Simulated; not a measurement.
**Run report: CH₇AlN₂Si, single-point calculation**

System: CH₇AlN₂Si.
Method: RKS PBE/6-31G.

The geometry was changed on purpose from one at this level: PBE0-D4/def2-TZVP. Figures and captions count atoms from 1; the log counts them from 0 in places.

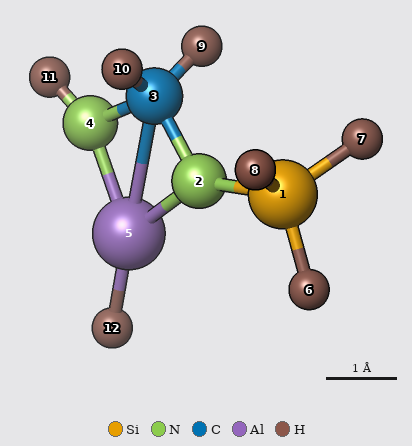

Figure 1. The input geometry (ball-and-stick view, seen at a tilt; atoms are numbered from 1 in the order of the input). Sticks mark near contacts.

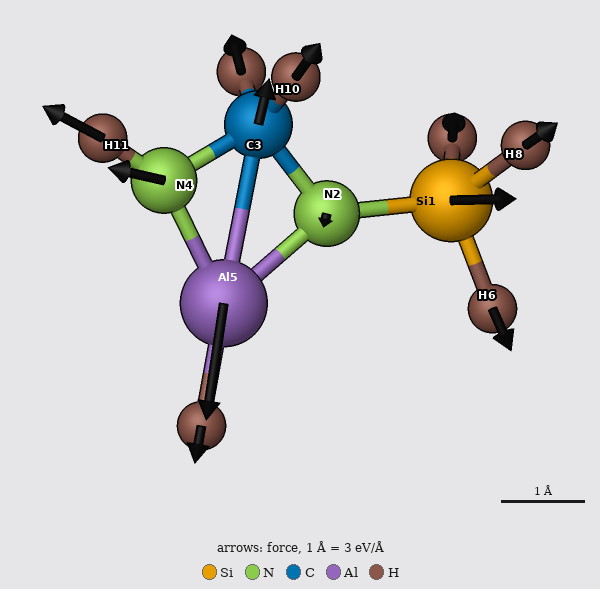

Figure 2. Forces on the atoms as black arrows (ball-and-stick view, seen at a tilt; atoms are numbered from 1 in the order of the input). The largest act on Al5 (4.33 eV/Å); H11 (2.68 eV/Å); Si1 (2.59 eV/Å); N4 (2.29 eV/Å), among others. The geometry is not a stationary point of this energy.

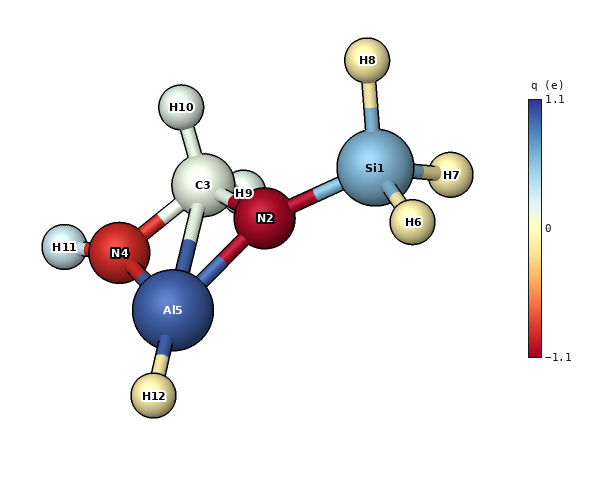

Figure 3. Mulliken charges, as the colour of each atom (ball-and-stick view, seen at a tilt; atoms are numbered from 1 in the order of the input; Mulliken charges depend strongly on the basis). By element: Si +0.61, N −1.05 to −0.90, C +0.14, Al +0.95 and H −0.10 to +0.29 e.

The input and output of the run follow.

### The input
```yaml
crystal:
  periodic: [false, false, false]
  atoms:
    - {symbol: Si, position_ang: [-1.568076, 0.341586, 0.888537]}
    - {symbol: N, position_ang: [-0.155178, 0.260214, 0.064079]}
    - {symbol: C, position_ang: [0.554225, -0.935345, -0.201543]}
    - {symbol: N, position_ang: [1.659289, -0.448801, -0.917525]}
    - {symbol: Al, position_ang: [1.070781, 1.132208, -0.772647]}
    - {symbol: H, position_ang: [-1.957103, 1.714147, 0.941796]}
    - {symbol: H, position_ang: [-2.614759, -0.411435, 0.262255]}
    - {symbol: H, position_ang: [-1.453616, -0.158437, 2.227077]}
    - {symbol: H, position_ang: [-0.029076, -1.607577, -0.770451]}
    - {symbol: H, position_ang: [0.836774, -1.419188, 0.693915]}
    - {symbol: H, position_ang: [2.322276, -1.072249, -1.228153]}
    - {symbol: H, position_ang: [1.408289, 2.551979, -1.154604]}
basis:
  gaussian: {orbitals: 6-31G}
hamiltonian: {xc: {name: PBE}}
scf: {lower_state_search: full}
output: {forces: true}
```

Command:
```bash
dft run in.yaml --threads 4 --pin off --events-out ev --progress --plain --max-ram 10444MiB
```

### Log
```
Functional definition: PBE
  name "PBE"
  cite "Perdew, Burke & Ernzerhof, Phys. Rev. Lett. 77, 3865 (1996) doi:10.1103/PhysRevLett.77.3865"
  parent pbe
  parameter kappa = 0.804
  parameter beta = 0.06672455060314922
  exchange = pbe_x(kappa = kappa, mu = beta*pi^2/3)
  correlation = pbe_c(beta = beta)
893 factors; integrals over basis functions are off by at most 1.7e-4 eV
mean field evaluation 1: about -18571.8605 eV, gradient 8.6e1 eV
mean field evaluation 2: about -18571.8438 eV, gradient 8.6e1 eV
mean field evaluation 4: about -18586.6544 eV, gradient 2.0e1 eV
mean field evaluation 8: about -18588.3084 eV, gradient 5.5e-1 eV
mean field evaluation 16: about -18588.3035 eV, gradient 8.7e-5 eV
mean field -18588.30354405 eV, -683.1075556392 hartree, gradient 1.2e-5 eV, S^2 0.000000; 0 other end points of the search recorded, 0 dependent functions left out
the calculation of the forces begins
reference -18588.30359033 eV, -683.1075573398 hartree; 27, 27 occupied and 40, 40 virtual orbitals, 893 factors
Total energy: -18588.30359033 eV, -683.1075573398 hartree
Atom 0 at    -1.568076     0.341586     0.888537 Å, force    -2.228136     0.322270     1.275510 eV/Å
Atom 1 at    -0.155178     0.260214     0.064079 Å, force     0.146912     0.485984    -0.148970 eV/Å
Atom 2 at     0.554225    -0.935345    -0.201543 Å, force    -0.470084    -1.599195     0.482830 eV/Å
Atom 3 at     1.659289    -0.448801    -0.917525 Å, force     1.889295    -0.791796    -1.015953 eV/Å
Atom 4 at     1.070781     1.132208    -0.772647 Å, force     0.848080     4.116447    -1.030716 eV/Å
Atom 5 at    -1.957103     1.714147     0.941796 Å, force    -0.554452     1.651429     0.114991 eV/Å
Atom 6 at    -2.614759    -0.411435     0.262255 Å, force    -1.355665    -0.921130    -0.727364 eV/Å
Atom 7 at    -1.453616    -0.158437     2.227077 Å, force     0.069556    -0.610736     1.684601 eV/Å
Atom 8 at    -0.029076    -1.607577    -0.770451 Å, force    -1.137864    -1.419428    -1.028819 eV/Å
Atom 9 at     0.836774    -1.419188     0.693915 Å, force     0.493113    -1.064685     1.729751 eV/Å
Atom 10 at     2.322276    -1.072249    -1.228153 Å, force     1.985076    -1.504719    -0.978509 eV/Å
Atom 11 at     1.408289     2.551979    -1.154604 Å, force     0.314168     1.335559    -0.357350 eV/Å
Dipole moment:     0.240786    -0.166800    -0.120393 e Å
```

### Results in brief

- outcome: converged
- total energy: −18588.3036 eV
- SCF solution under orbital rotations: stable
- largest force (length of the vector): 4.327 eV/Å
- dipole moment: 1.52 D
- hardware: 4 threads of Arm Neoverse V1, 23 GiB of memory available, shared host
- wall time: 1.2 s (CPU time 4.3 s)
- peak memory: 0.12 GiB
